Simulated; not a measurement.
# Single-point calculation, with input and output: Ag2Cl (charge −1)

System: Ag2Cl, charge −1, multiplicity 3.
Method: UKS PBE0-D4/def2-TZVPD.

The geometry comes from this level: PBE-D4/def2-TZVP.

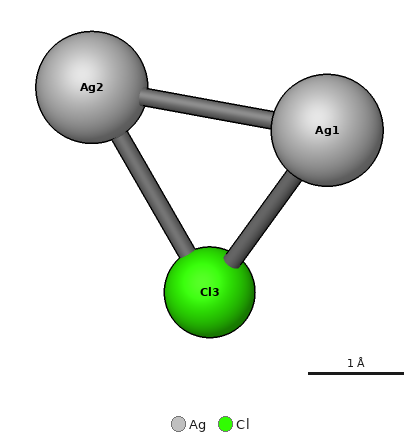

*The input geometry (ball-and-stick view, seen at a tilt; atoms are numbered from 1 in the order of the input). Sticks mark near contacts.*

Bond lengths as drawn: Ag–Ag 2.72 Å and Ag–Cl 2.51 Å.

**Input file**
```yaml
crystal:
  periodic: [false, false, false]
  atoms:
    - {symbol: Ag, position_ang: [-0.410297, 1.473984, -0.023354]}
    - {symbol: Ag, position_ang: [1.122696, -0.590299, 0.856310]}
    - {symbol: Cl, position_ang: [-0.712389, -0.883685, -0.832966]}
basis:
  gaussian: {orbitals: def2-TZVPD}
total_charge: -1
magnetization: {spin_polarized: true, initial_magnetization: 2}
hamiltonian: {xc: pbe0, dispersion: d4}
scf: {omitted_lower_state_checks: [starts]}
output: {orbitals: {seedname: orbitals}}
```

Run as:
```bash
dft run in.yaml --threads 4 --pin off --events-out ev --progress --plain --max-ram 3916MiB
```

**What the program printed**
```
Functional definition: PBE0
  name "PBE0"
  cite "Adamo & Barone, J. Chem. Phys. 110, 6158 (1999) doi:10.1063/1.478522"
  cite "Perdew, Burke & Ernzerhof, Phys. Rev. Lett. 77, 3865 (1996) doi:10.1103/PhysRevLett.77.3865"
  parent pbe
  parameter a = 0.25
  parameter kappa = 0.804
  parameter beta = 0.06672455060314922
  exchange = (1 - a)*pbe_x(kappa = kappa, mu = beta*pi^2/3) + a*exact_x
  correlation = pbe_c(beta = beta)
these checks for a lower state are left out or cut short: starts
1080 factors; their error is unknown
mean field evaluation 1: about -20520.1426 eV, gradient 9.1e0 eV
mean field evaluation 2: about -20520.1907 eV, gradient 1.1e1 eV
mean field evaluation 4: about -20520.6044 eV, gradient 9.1e-1 eV
mean field evaluation 8: about -20520.6095 eV, gradient 3.7e-2 eV
mean field evaluation 16: about -20520.6893 eV, gradient 9.4e-5 eV
mean field -20520.68925655 eV, -754.1214207555 hartree, gradient 1.9e-5 eV, S^2 2.004568; 0 other end points of the search recorded, 0 dependent functions left out
reference -20520.68928570 eV, -754.1214218268 hartree; 29, 27 occupied and 97, 99 virtual orbitals, 1080 factors
Total energy: -20520.78976436 eV, -754.1251143495 hartree
Checks for a lower state left out: starts
```

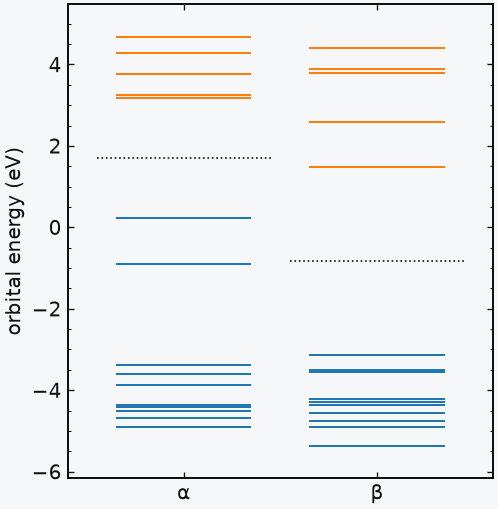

*Orbital energies near the frontier for α and β spins; the dotted line parts filled from empty levels, and levels within 0.02 eV of each other stand side by side.*

α: highest filled 0.23 eV, lowest empty 3.17 eV, 2.94 eV apart; β: highest filled −3.14 eV, lowest empty 1.49 eV, 4.63 eV apart.

**Results in brief**

| quantity | value |
| --- | --- |
| outcome | converged |
| total energy | −20520.7898 eV |
| mean-field energy | −20520.6893 eV |
| dispersion energy | −0.1005 eV |
| ⟨S²⟩ | 2.005 |
| SCF solution under orbital rotations | stable |
| HOMO (either spin) | 0.23 eV |
| LUMO (either spin) | 1.49 eV |
| hardware | 4 threads of Arm Neoverse V1, 23 GiB of memory available, shared host |
| wall time | 2.6 s (CPU time 9.6 s) |
| peak memory | 0.38 GiB |

The highest filled orbital lies above zero: either the extra electron isn't bound at this level, or the self-interaction error of the functional lifts the level.
